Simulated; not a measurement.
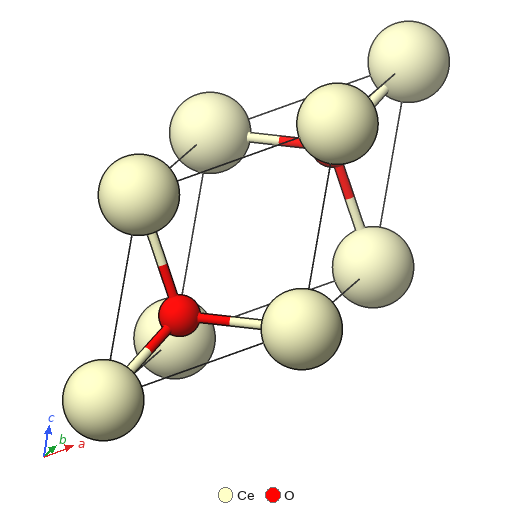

System: CeO₂, space group Fm-3m (No. 225). The picture shows the cell.

Input file:
```
crystal:
  lattice:
    - [0.0, 2.7186496186, 2.7186496186]
    - [2.7186496186, 0.0, 2.7186496186]
    - [2.7186496186, 2.7186496186, 0.0]
  atoms:
    - { symbol: Ce, position: [0.0, 0.0, 0.0] }
    - { symbol: O, position: [0.25, 0.25, 0.25] }
    - { symbol: O, position: [0.75, 0.75, 0.75] }
kpoints:
  mp_grid: { grid: [6, 6, 6] }
hamiltonian:
  xc: pbe
scf:
  occupations: { method: fixed }
dielectric: {}
```

Launched with:
```bash
dft run input.yaml --threads 4 --pin off --max-ram 7372MiB --backend cpu --events-out ev --progress --plain --runs-dir out
```

Calculation: Born effective charges by linear response at the zone centre, in units of the proton charge, Cartesian axes of the given cell; DFT, PBE, plane waves, PAW. Level: PBE, no spin polarisation.

periodic directions 3; potentials PAW; wave cutoff 420 eV; k mesh 6×6×6.

What does the calculation give for the mean Born effective charge of each atom? The cases: Ce; O 1; O 2.

The largest in size is that of Ce, 5.76 e, and the charges add up to 0.00 e. The charges are isotropic.

```
atom  mean Born effective charge (e)
  Ce                           5.763
 O 1                          -2.882
 O 2                          -2.882
```

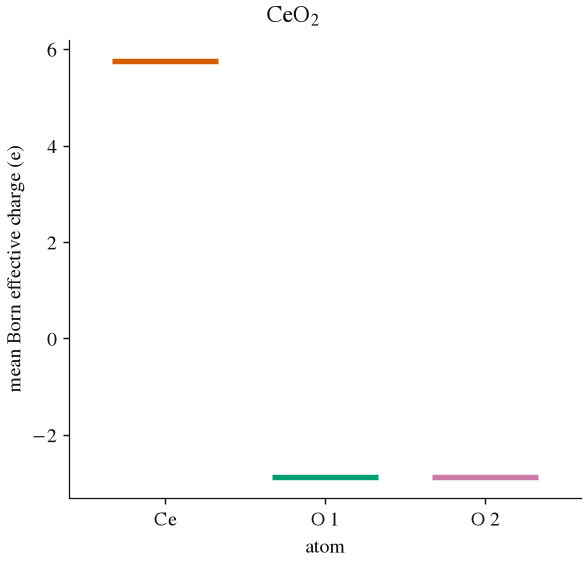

The run behind this (3 atoms in its input) needed 4.6 s of wall time on 4 threads of AMD EPYC 9R45 (Zen 5), with a peak memory of 0.48 GiB. The host was shared, and the program was a development build.
